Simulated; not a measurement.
# Angle-resolved view of the (110) face of MoSi2 (12-atom slab), part 3 of 3

How far below the vacuum do the levels of the (110) face of MoSi2 (12-atom slab) lie, and where along the normal do they sit?

DFT, PBE, plane-wave PAW, default files, scalar-relativistic.

So far, work function, upper face (eV): step 3 (relaxation) 4.20.

The database entry behind the starting cell is an old determination (1927), so it need not match the best structure at ambient conditions.

## (4) Bands by layer (continued)

The DOS has structure finer than the step of the table below, so its rows give means over 1 eV, whole bins alone (the curve runs from -14.6 to 2.58 eV). Peaks (eV: height): total -8.7: 4.49, -1.7: 15.2, -0.5: 8.15, 2.4: 9.62; Mo 4d -1.7: 8.12, -0.5: 5.80, 2.4: 5.38; Si 3p -8.1: 1.21, -5.1: 3.75, -1.8: 6.03, 2.4: 2.61; Si 3s -11.0: 1.20, -8.7: 2.32, -8.1: 2.01, -7.1: 1.10; Mo 5s -12.4: 0.304, -11.5: 0.422, -10.9: 0.313, 0.8: 0.332.

* holds the states left over by the projection beside any projected weight of its own. DOS against E, zero at the Fermi level; means over each step; values in states/eV/cell:

| E (eV) | total | Mo 4d | Si 3p | Si 3s | Mo 5s | Mo 5p* |
| --- | --- | --- | --- | --- | --- | --- |
| -14 | 0 | 0 | 0 | 0 | 0 | 0 |
| -13 | 0.190 | 0.00141 | 0.0158 | 0.0952 | 0.0763 | 8.6e-4 |
| -12 | 0.910 | 0.0148 | 0.160 | 0.469 | 0.256 | 0.0104 |
| -11 | 1.71 | 0.0670 | 0.441 | 0.906 | 0.262 | 0.0311 |
| -10 | 2.27 | 0.201 | 0.654 | 1.19 | 0.176 | 0.0443 |
| -9 | 3.45 | 0.595 | 0.893 | 1.77 | 0.135 | 0.0595 |
| -8 | 3.46 | 0.696 | 1.06 | 1.56 | 0.0946 | 0.0587 |
| -7 | 2.47 | 0.622 | 0.796 | 0.972 | 0.0423 | 0.0330 |
| -6 | 2.25 | 0.589 | 1.08 | 0.466 | 0.0845 | 0.0274 |
| -5 | 4.71 | 1.19 | 2.91 | 0.375 | 0.155 | 0.0783 |
| -4 | 4.72 | 1.47 | 2.55 | 0.464 | 0.144 | 0.101 |
| -3 | 7.29 | 3.65 | 2.73 | 0.536 | 0.187 | 0.180 |
| -2 | 12.7 | 6.99 | 4.81 | 0.464 | 0.114 | 0.355 |
| -1 | 6.47 | 4.26 | 1.79 | 0.182 | 0.0487 | 0.196 |
| 0 | 6.19 | 3.81 | 1.65 | 0.326 | 0.166 | 0.238 |
| 1 | 4.44 | 2.16 | 1.26 | 0.646 | 0.165 | 0.207 |
| 2 | 6.06 | 3.19 | 1.75 | 0.756 | 0.0863 | 0.269 |

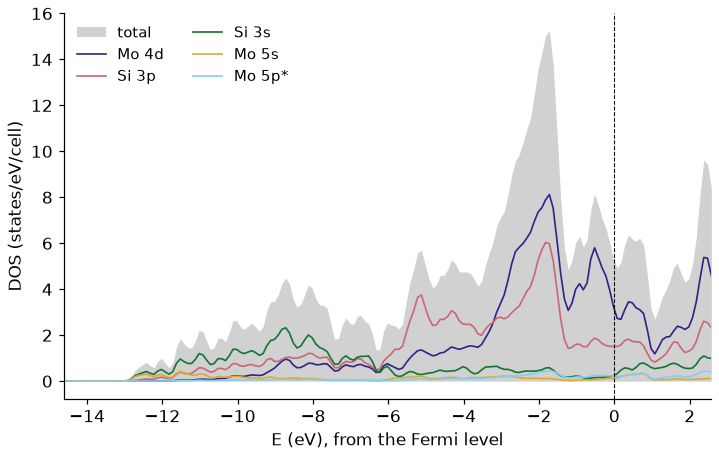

DOS against E.

Sums over each group's atoms; a table of it gives point samples, which can step over narrow peaks. DOS of the group against E, zero at the Fermi level; 7 of 16 lines; values in states/eV:

| E (eV) | layer 1: Mo 4d | other layers: Mo 4d | layer 2: Mo 4d | layer 3: Mo 4d | layer 1: Si 3p | other layers: Si 3p | layer 2: Si 3p |
| --- | --- | --- | --- | --- | --- | --- | --- |
| -14 | 0 | 0 | 0 | 0 | 0 | 0 | 0 |
| -12 | 0.00203 | 0.00203 | 0.00344 | 0.00344 | 0.0270 | 0.0270 | 0.0481 |
| -10 | 0.0491 | 0.0491 | 0.0597 | 0.0597 | 0.120 | 0.120 | 0.231 |
| -8 | 0.157 | 0.157 | 0.215 | 0.215 | 0.275 | 0.275 | 0.295 |
| -6 | 0.142 | 0.142 | 0.205 | 0.205 | 0.210 | 0.210 | 0.321 |
| -4 | 0.394 | 0.394 | 0.334 | 0.334 | 0.774 | 0.774 | 0.484 |
| -2 | 1.56 | 1.56 | 2.12 | 2.12 | 1.12 | 1.12 | 1.55 |
| 0 | 1.12 | 1.12 | 0.454 | 0.454 | 0.659 | 0.659 | 0.0977 |
| 2 | 0.472 | 0.472 | 0.789 | 0.789 | 0.360 | 0.360 | 0.319 |

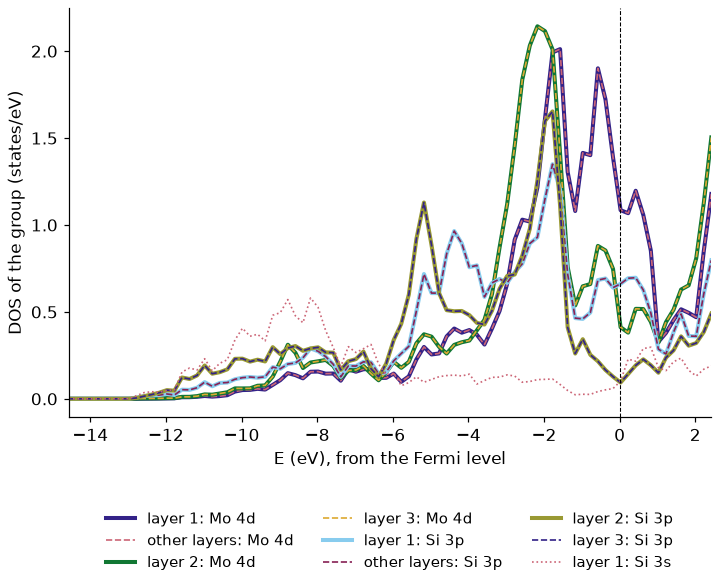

DOS of the group against E.

This run's widths, added to any smearing of the DOS itself: Gaussian 0.2 eV, Lorentzian 0.2 eV plus 0.08 an eV of depth. Intensity against binding energy, zero at the Fermi level; values in % of the maximum within 13 eV:

| binding energy (eV) | 21.2 eV | 40.8 eV | 60 eV | 1486.7 eV | 5414.7 eV |
| --- | --- | --- | --- | --- | --- |
| -1 | 2.78 | 2.92 | 2.91 | 2.87 | 3.19 |
| 0 | 34.3 | 36.9 | 34.2 | 32.8 | 32.8 |
| 1 | 63.8 | 68.1 | 62.6 | 61.0 | 59.0 |
| 2 | 96.7 | 94.3 | 94.8 | 97.3 | 97.8 |
| 3 | 52.0 | 50.3 | 54.3 | 56.4 | 66.3 |
| 4 | 25.4 | 27.2 | 36.0 | 31.0 | 42.6 |
| 5 | 19.2 | 20.7 | 29.9 | 24.8 | 35.6 |
| 6 | 11.8 | 13.0 | 19.1 | 18.4 | 32.9 |
| 7 | 11.0 | 13.0 | 19.9 | 21.4 | 44.8 |
| 8 | 11.2 | 13.9 | 23.4 | 26.4 | 60.7 |
| 9 | 9.14 | 11.8 | 21.3 | 25.3 | 62.6 |
| 10 | 4.81 | 7.08 | 14.6 | 17.4 | 47.0 |
| 11 | 2.31 | 4.21 | 9.56 | 12.3 | 36.6 |
| 12 | - | 2.22 | 5.16 | 7.28 | 23.2 |
| 13 | - | 1.04 | 2.26 | 3.20 | 10.1 |
| 14 | - | 0.557 | 1.07 | 1.38 | 3.93 |

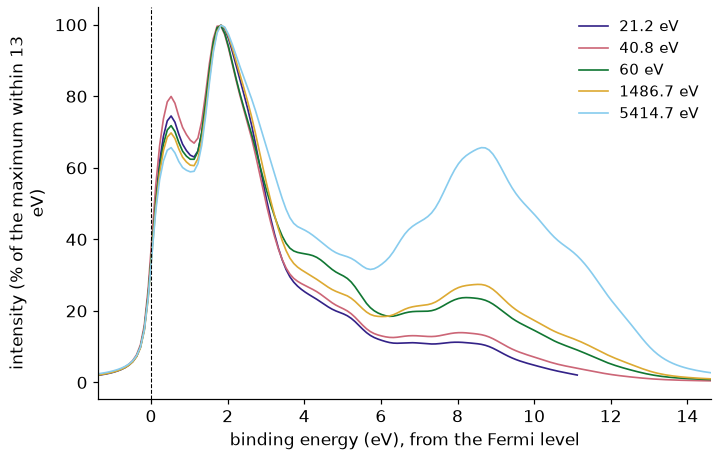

Intensity, plotted against binding energy.

Maxima picked by a test of local sharpness, so broad peaks and shoulders can be missing; peaks within 0.45 eV of a curve's cut are left out. Valence peaks, by row:

| photon energy (eV) | binding energy (eV) | height (% of the maximum within 13 eV) | main shell | its share (%) |
| --- | --- | --- | --- | --- |
| 21.2 | 1.8 | 100 | Mo 4d | 96.72 |
| 21.2 | 0.5 | 74.56 | Mo 4d | 98.19 |
| 40.8 | 1.75 | 100 | Mo 4d | 93.44 |
| 40.8 | 0.5 | 80.02 | Mo 4d | 96.27 |
| 60 | 8.25 | 23.71 | Si 3s | 50.7 |
| 60 | 1.8 | 100 | Mo 4d | 71.54 |
| 60 | 0.5 | 71.86 | Mo 4d | 82.14 |
| 1487 | 8.55 | 27.41 | Si 3s | 63.68 |
| 1487 | 1.85 | 100 | Mo 4d | 87.61 |
| 1487 | 0.5 | 69.82 | Mo 4d | 92.79 |
| 5415 | 8.65 | 65.67 | Si 3s | 82.51 |
| 5415 | 1.85 | 100 | Mo 4d | 74.04 |
| 5415 | 0.5 | 65.76 | Mo 4d | 82.76 |

The planar mean, electrostatic potential oscillates, so the rows of the table below give means over windows of 2.5 Å about each position, cut where the curve ends. Its maxima inside the range that stand out by 2 % of the span (Å: eV): 9.1: -1.51, 11.4: -1.35, 13.7: -1.51. Its minima: 8.0: -21.4, 10.3: -21.9, 12.5: -21.9, 14.8: -21.4.

From the Fermi level. The planar mean, electrostatic potential by z; means over each step:

| z (Å) | planar mean, electrostatic potential (eV) |
| --- | --- |
| 0.0 | 4.19 |
| 2.5 | 4.19 |
| 5.0 | 4.08 |
| 7.5 | -8.68 |
| 10.0 | -10.5 |
| 12.5 | -10.3 |
| 15.0 | -9.50 |
| 17.5 | 3.96 |
| 20.0 | 4.19 |
| 22.5 | 4.19 |

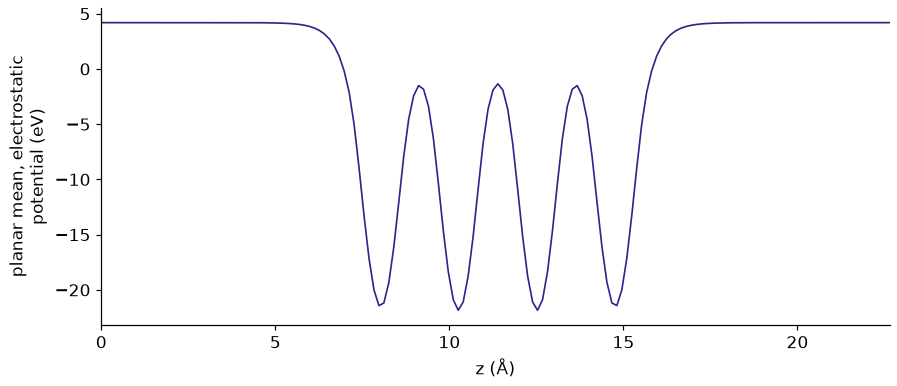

Planar mean, electrostatic potential, plotted against z.

Shapes are the site's partial DOS without matrix elements, which overweights lines from ligand s bands. The intensity by emission energy less the core level's binding energy, zero at the Fermi level; read off at these points; values in % of the unpolarised maximum:

| emission energy less the core level's binding energy (eV) | Mo L-beta2 | Si K-beta | Si K-beta, E along x | Si K-beta, E along y | Si K-beta, E along z | Si L2,3 |
| --- | --- | --- | --- | --- | --- | --- |
| -14 | 2.06 | 1.70 | 1.76 | 1.75 | 1.59 | 4.50 |
| -12 | 3.90 | 6.42 | 6.48 | 6.61 | 6.17 | 30.6 |
| -10 | 9.06 | 16.8 | 16.5 | 18.0 | 15.9 | 71.3 |
| -8 | 17.0 | 25.4 | 33.0 | 26.8 | 16.6 | 90.9 |
| -6 | 25.3 | 38.2 | 45.9 | 42.2 | 26.6 | 38.0 |
| -4 | 50.4 | 66.3 | 62.9 | 63.6 | 72.4 | 32.3 |
| -2 | 99.6 | 99.8 | 93.4 | 96.7 | 109 | 30.1 |
| 0 | 56.1 | 26.8 | 26.3 | 25.7 | 26.0 | 7.31 |

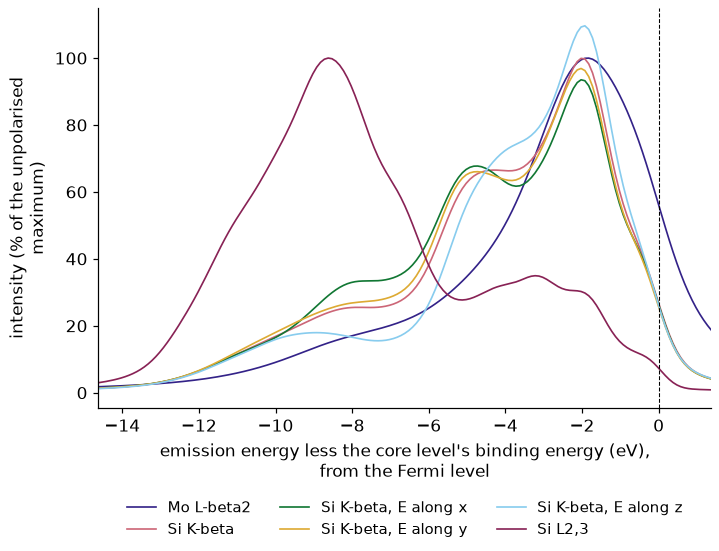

Intensity, plotted against emission energy less the core level's binding energy.

Recipe: projected DOS times atomic cross section and asymmetry factor (linear light, 0° from the polarisation), occupied states only, Fermi edge at 300 K, a Lorentzian width of 0.2 eV growing by 0.08 eV per eV of binding energy, and a resolution of 0.2 eV. Each atom is damped by exp[−depth/(λ cos θ)], θ = 60° from the normal, λ from the universal curve. Curves are cut 10 eV under the photon energy, above any shell that the free atom's threshold puts out of reach, or at the lower edge of the window: 11.2 eV at 21.2 eV, 14.7 eV at 40.8 eV, 14.7 eV at 60 eV, 14.7 eV at 1486.7 eV and 14.7 eV at 5414.7 eV. A star in tables and legends marks shells that hold the states left over by the projection (1.6 % of the filled ones), a stand-in for orbitals that the files don't project on. Matrix elements of the solid and inelastic losses aren't modelled, nor non-dipole terms, which matter above 3 keV.

Share of each shell in the spectrum's area (%), by photon energy:

| shell | 21.2 eV | 40.8 eV | 60 eV | 1486.7 eV | 5414.7 eV |
| --- | --- | --- | --- | --- | --- |
| Mo 5s | 0.1 | 0.2 | 0.5 | 1.9 | 8.1 |
| Mo 4d | 94.3 | 86.4 | 56.6 | 67.5 | 38.1 |
| Si 3s | 2.1 | 7.0 | 17.1 | 24.4 | 50.3 |
| Si 3p | 3.3 | 6.4 | 25.7 | 5.8 | 2.6 |

Regions along c: top from 13.1 to 18.8 Å, middle from 9.7 to 13.1 Å.

States with weight above 0.08 nearest the zero at (½,0) of the zone, within the window kept, -8.0 to 2.9 eV (levels that the program groups as degenerate share a row):

| E (eV) | weight, total | weight, top | weight, middle |
| --- | --- | --- | --- |
| -1.26 | 1.00 | 0.34 | 0.33 |
| -1.09 | 1.00 | 0.39 | 0.23 |
| -0.56 | 1.00 | 0.38 | 0.24 |
| -0.54 | 1.00 | 0.43 | 0.13 |
| -0.49 | 1.00 | 0.22 | 0.57 |
| -0.24 | 1.00 | 0.21 | 0.59 |
| -0.18 | 1.00 | 0.31 | 0.39 |
| 0.26 | 1.00 | 0.20 | 0.61 |
| 0.80 | 1.00 | 0.32 | 0.37 |
| 1.22 | 1.00 | 0.28 | 0.44 |

States with weight above 0.08 nearest the zero at Γ of the zone, within the window kept, -8.0 to 2.9 eV (levels that the program groups as degenerate share a row):

| E (eV) | weight, total | weight, top | weight, middle |
| --- | --- | --- | --- |
| -1.78 | 1.00 | 0.30 | 0.40 |
| -1.44 | 1.00 | 0.23 | 0.54 |
| -0.85 | 1.00 | 0.40 | 0.20 |
| 0.23 | 1.00 | 0.36 | 0.28 |
| 0.38 | 1.00 | 0.47 | 0.06 |
| 0.42 | 1.00 | 0.30 | 0.40 |
| 0.49 | 1.00 | 0.46 | 0.09 |
| 0.52 | 1.00 | 0.47 | 0.07 |
| 0.70 | 1.00 | 0.37 | 0.26 |
| 0.75 | 1.00 | 0.48 | 0.05 |

States with weight above 0.08 nearest the zero at (0,½) of the zone, within the window kept, -8.0 to 2.9 eV (levels that the program groups as degenerate share a row):

| E (eV) | weight, total | weight, top | weight, middle |
| --- | --- | --- | --- |
| -2.89 | 2.00 | 0.59 | 0.84 |
| -2.23 | 2.00 | 0.22 | 1.56 |
| -1.89 | 2.00 | 0.61 | 0.79 |
| -1.69 | 2.00 | 0.91 | 0.17 |
| -1.44 | 2.00 | 0.74 | 0.53 |
| -0.47 | 2.00 | 0.54 | 0.92 |
| 0.84 | 2.00 | 0.84 | 0.32 |
| 1.92 | 2.00 | 0.56 | 0.89 |
| 2.42 | 2.00 | 0.58 | 0.84 |
| 2.55 | 2.00 | 0.56 | 0.89 |

States with weight above 0.08 nearest the zero at (½,½) of the zone, within the window kept, -8.0 to 2.9 eV (levels that the program groups as degenerate share a row):

| E (eV) | weight, total | weight, top | weight, middle |
| --- | --- | --- | --- |
| -2.89 | 2.00 | 0.59 | 0.84 |
| -2.23 | 2.00 | 0.22 | 1.56 |
| -1.89 | 2.00 | 0.61 | 0.79 |
| -1.69 | 2.00 | 0.91 | 0.17 |
| -1.44 | 2.00 | 0.74 | 0.53 |
| -0.47 | 2.00 | 0.54 | 0.92 |
| 0.84 | 2.00 | 0.84 | 0.32 |
| 1.92 | 2.00 | 0.56 | 0.89 |
| 2.42 | 2.00 | 0.58 | 0.84 |
| 2.55 | 2.00 | 0.56 | 0.89 |

The largest force component on a free atom is 0.031 eV/Å, a little over the usual target of 0.03 eV/Å. At the Fermi level the DOS is 5.22 states/eV a cell, and on the broadened curves Mo 4d holds 60 % of the total there.

## (5) Summary of results

```
work function                                                                 : 4.19 eV
states held at the top                                                        : 0.38 eV at Γ (47 % on each face); 0.75 eV at Γ (48 % on each face)
Mo 4d centre of the filled part above −10 eV, from the plotted curve, layer 1 : -2.46 eV
Mo 4d centre of the filled part above −10 eV, from the plotted curve, layer 3 : -3.03 eV
```

The Fermi level of the (110) face of MoSi2 (12-atom slab) lies 4.19 eV below the vacuum. 2 levels of weight over 0.3 between −3.0 and 2.9 eV at the labelled points keep to the outer layers (over 36 % in the top region, under 6 % in the middle), as surface states do (in so thin a slab a quantum-well level with a node in the middle can look the same); of these the nearest to the zero is at 0.38 eV (Γ), an empty state that only inverse or two-photon photoemission would see. At 21.2 eV the valence spectrum has its highest listed peaks within 10.8 eV at 0.5 eV (Mo 4d) and 1.8 eV (Mo 4d). At 1486.7 eV the valence spectrum has its highest listed peaks within 13 eV at 0.5 eV (Mo 4d), 1.9 eV (Mo 4d) and 8.6 eV (Si 3s). The shell named is the one with most of the intensity, cross sections included, not always the one with most states there. In the main run, from 1486.7 eV towards hard X-rays the Si 3s share grows by 26 points, as its cross section falls more slowly with photon energy than those of the shells it gains on. The slab's own atoms span 6.8 Å, so bulk bands appear as a few quantum-well levels, and states of the two faces can mix.

Measured cost of this study's runs, whether or not they are used above (PBE, Si2Mo, cutoff 420 eV), all on 8 threads of Arm Neoverse N1, shared host:

| run | atoms | k-mesh | dense mesh | wall time |
| --- | --- | --- | --- | --- |
| SCF and DOS | 3 | 18×18×18 | 24×24×24 | 12 s |
| relaxation of atoms | 12 | 8×8×1 | – | 34 s |
| SCF, states at listed k-points and DOS | 12 | 10×10×1 | – | 27 s |

[Logs are printed without paths, hosts, clocks, repeated set-up lines and the standing remarks that a program may print on its own settings, such as how far it seeks lower states.]

[Hosts, paths, dates, database ids (printed as entryN), source tags and the programs' standing remarks are cut or masked in the printed files.]

[Maps of the electrostatic potential energy from the program leave out the sawtooth potential of an applied field or a dipole correction, so their vacuum need not be flat; work functions include it.]
